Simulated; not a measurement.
# Al2O3: an internal coordinate against the cell, part 2 of 2

A grid of calculations on Al₂O₃ (P-6m2, No. 187; 5 atoms in the cell), to see where the energy is lowest and how it rises around there.

DFT LDA+D3(BJ), scalar-relativistic, plane waves, PAW. The steps go on from the part before.

## (10) The run at (−0.037 Å, 2.410)

Input file input.yaml:

```yaml
crystal:
  lattice:
    - [2.8407614585, 0.0, 0.0]
    - [-1.4203807293, 2.4601715892, 0.0]
    - [0.0, 0.0, 6.8465191911]
  atoms:
    - { symbol: Al, position: [0.0, 0.0, 0.1911871848] }
    - { symbol: Al, position: [0.0, 0.0, 0.8088128152] }
    - { symbol: O, position: [0.3333333333, 0.6666666667, 0.2931479054] }
    - { symbol: O, position: [0.6666666667, 0.3333333333, 0.0] }
    - { symbol: O, position: [0.3333333333, 0.6666666667, 0.7068520946] }
basis:
  ecutwfc: 520.0
kpoints:
  mp_grid: { grid: [9, 9, 4] }
hamiltonian:
  xc: lda
  dispersion: d3bj
scf:
  occupations: { method: gaussian, width: 0.05 }
output:
  forces: true
  stress: true
  eigenvalues: true
  write_density: true
  write_potential: true
  elf: true
  volumetric_format: npy
```

Command:

```console
dft run input.yaml --threads 1 --pin off --max-ram 2048MiB --backend cpu --events-out ev --progress --plain --runs-dir out
```

What it wrote (excerpt; [...] marks lines left out):

```text
Warning: the engine holds no damping parameters fitted to this dispersion correction and functional, so the run takes those fitted to pbe (hamiltonian.dispersion, under Limitations)
Warning: RAYON_NUM_THREADS=1 ignored (pool sized by the plan → 1); use --threads N
[...]
Pseudopotentials: kind: paw
Pseudopotential: Al, paw, valence charge 3, recommended cutoff 420 eV (normal), Al.paw
Pseudopotential: O, paw, valence charge 6, recommended cutoff 420 eV (normal), O.paw
Functional definition: SPW92
[...]
Crystal: 5 atoms, lattice volume = 47.849 Å³
Basis set: ecut = 520 eV, 1261 PW (Γ)
Bands: 17, of which v1, the nominal top of the filled ones, is band 12 counted from 1 (11 counted from 0)
Symmetry: 12 space group operations
Space group: P-6m2 (ITA 187), of the structure as read, at distance tolerance 3.6e-5 Å
k-points: 36 of 324 (time reversal used)
[...]
SCF iter   1: F=—  HF=-2699.572619 eV  |F-HF|=—  |Δ(HF+E_count)|=         —  Δρ=1.44e-2  dr2=9.03e-2  ethr=1.77e-3  ⟨swp⟩=6.3  Hψ=3846  notcnv=0
[...]
SCF iter   7: F=-2699.544162 eV  HF=-2699.544162 eV  |F-HF|=2.48e-9  |Δ(HF+E_count)|=   5.70e-8  Δρ=8.04e-6  dr2=1.19e-8  ethr=4.17e-10  ⟨swp⟩=14.6  Hψ=4943  notcnv=0
[...]
SCF converged after 7 iterations
Free energy (F): -2699.544162 eV
[...]
E sigma→0 (E₀):  -2699.544162 eV
Fermi energy:    8.128124 eV
[...]
--- Forces (eV/Å), atoms counted from 1 ---
  atom   1  Al    -0.00000000     0.00000000     1.66702981
  atom   2  Al    -0.00000000     0.00000000    -1.66702981
  atom   3  O      0.00000000     0.00000000    -0.62035235
  atom   4  O      0.00000000    -0.00000000     0.00000000
  atom   5  O      0.00000000     0.00000000     0.62035235
[...]
--- Stress (GPa, compression-positive) ---
       -6.191885       0.000000       0.000000
        0.000000      -6.191885       0.000000
        0.000000       0.000000       6.679798
  P = ⅓ Tr σ = -1.9013 GPa (-19.013 kbar)
--- Band table (eV; the first three rows and the last of 36) ---
  k-point 0: bands = ["-13.7635", "-11.7692", "-10.8799", "0.2428", "2.9978", "3.5792", "3.5792", "4.6049", "4.6049", "4.7901", "4.7901", "5.9047", "10.2586", "13.2668", "14.7573", "18.4342", "19.9923"]
[...]
```

Run time: 6.4 s. Hardware: 1 thread of Intel Xeon Platinum 8259CL at 2.50GHz (Skylake/Cascade Lake), shared host; peak memory 0.39 GiB.

Energy on the map's scale: 18 meV/atom.

## (11) All points together

81 points were computed. Energies in meV/atom, from the relaxed crystal:

| c/a of the conventional cell at fixed volume ↓, shift of Al1 along [0 0 1], its symmetry partners moved alike (measured in the relaxed cell) (Å) → | −0.150 | −0.113 | −0.075 | −0.037 | 0.000 | 0.037 | 0.075 | 0.113 | 0.150 |
| --- | --- | --- | --- | --- | --- | --- | --- | --- | --- |
| 2.656 | 153 | 90 | 51 | 36 | 44 | 73 | 123 | 192 | 279 |
| 2.607 | 150 | 83 | 41 | 22 | 25 | 50 | 94 | 157 | 238 |
| 2.558 | 151 | 81 | 35 | 12 | 11 | 31 | 70 | 128 | 202 |
| 2.509 | 158 | 85 | 35 | 8 | 3 | 18 | 51 | 103 | 172 |
| 2.459 | 171 | 94 | 41 | 10 | 0 | 10 | 38 | 85 | 147 |
| 2.410 | 190 | 110 | 53 | 18 | 3 | 8 | 31 | 72 | 129 |
| 2.361 | 215 | 131 | 70 | 31 | 12 | 12 | 30 | 66 | 117 |
| 2.312 | 246 | 159 | 94 | 51 | 28 | 23 | 36 | 66 | 111 |
| 2.263 | 285 | 194 | 125 | 78 | 50 | 40 | 49 | 73 | 112 |

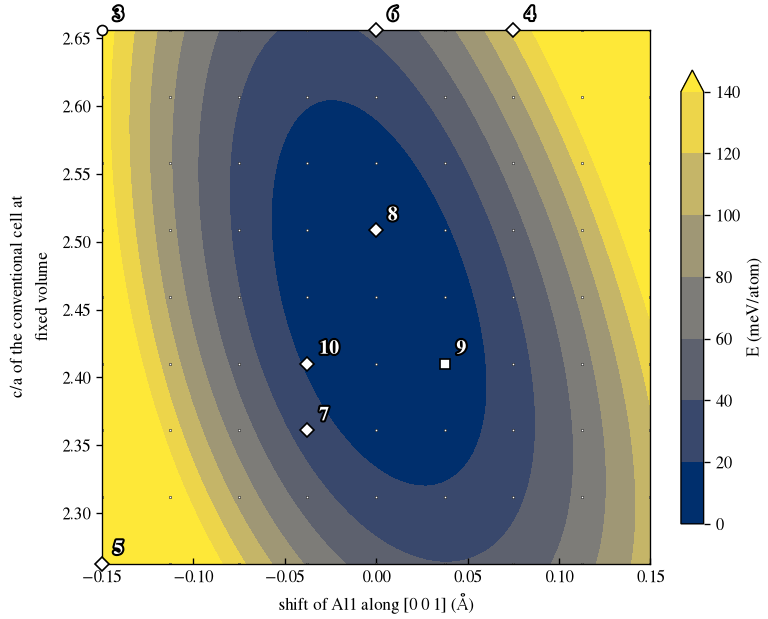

The map; numbers mark the steps of this session that print a point's run. The picture shows filled contours, dots at the grid points, one colour for all values above the top of the scale.

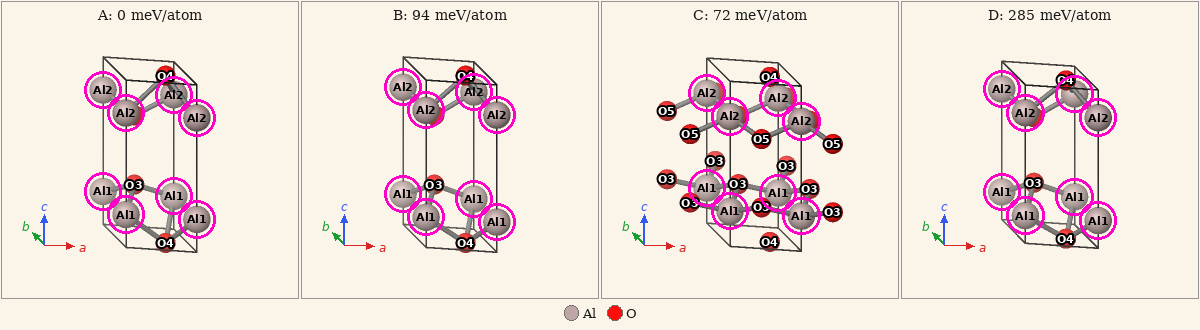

Structures on the grid, at one scale: A at (0.000 Å, 2.459); B at (−0.113 Å, 2.459); C at (0.113 Å, 2.410); D at (−0.150 Å, 2.263). Rings mark the moved atoms.

On the same grid, pressure (GPa):

```
c/a of the conventional cell at fixed volume ↓, shift of Al1 along [0 0 1], its symmetry partners moved alike (measured in the relaxed cell) (Å) →  −0.150  −0.113  −0.075  −0.037  0.000  0.037  0.075  0.113  0.150
                                                                                                                                             2.656     2.0     2.3     2.9     4.0    5.5    7.4    9.6   12.0   14.7
                                                                                                                                             2.607     1.2     1.3     1.8     2.8    4.1    5.8    7.7   10.0   12.4
                                                                                                                                             2.558     0.5     0.4     0.8     1.5    2.7    4.2    5.9    8.0   10.2
                                                                                                                                             2.509    −0.3    −0.5    −0.3     0.4    1.3    2.6    4.2    6.0    8.1
                                                                                                                                             2.459    −1.0    −1.3    −1.2    −0.8    0.0    1.1    2.5    4.1    6.0
                                                                                                                                             2.410    −1.6    −2.1    −2.2    −1.9   −1.3   −0.4    0.8    2.3    3.9
                                                                                                                                             2.361    −2.2    −2.8    −3.1    −3.0   −2.5   −1.8   −0.7    0.5    2.0
                                                                                                                                             2.312    −2.7    −3.5    −3.9    −4.0   −3.7   −3.1   −2.3   −1.2    0.1
                                                                                                                                             2.263    −3.2    −4.1    −4.7    −4.9   −4.8   −4.4   −3.7   −2.8   −1.7
```

## (12) What came out

What follows sums up all 2 parts.

```
              quantity                                                                           value
          lowest point                                                    (0.000 Å, 2.459), 0 meV/atom
highest computed point                                (−0.150 Å, 2.263), 285 meV/atom above the lowest
        pressure (GPa)  −4.9 at (−0.037 Å, 2.263) to 14.7 at (0.150 Å, 2.656); 0.0 at the lowest point
   time for all points                                                5.7 min on 1 thread, shared host
```

What this shows: The lowest computed point is at (0.000 Å, 2.459), which is the relaxed crystal itself. The grid shows no other well, apart from its symmetry copies. The highest computed point, (−0.150 Å, 2.263), lies 285 meV/atom above the lowest. Round the minimum the valley is somewhat tilted: raising the first coordinate shifts the best value of the second coordinate downwards (coupling k₁₂/√(k₁₁k₂₂) about 0.4).
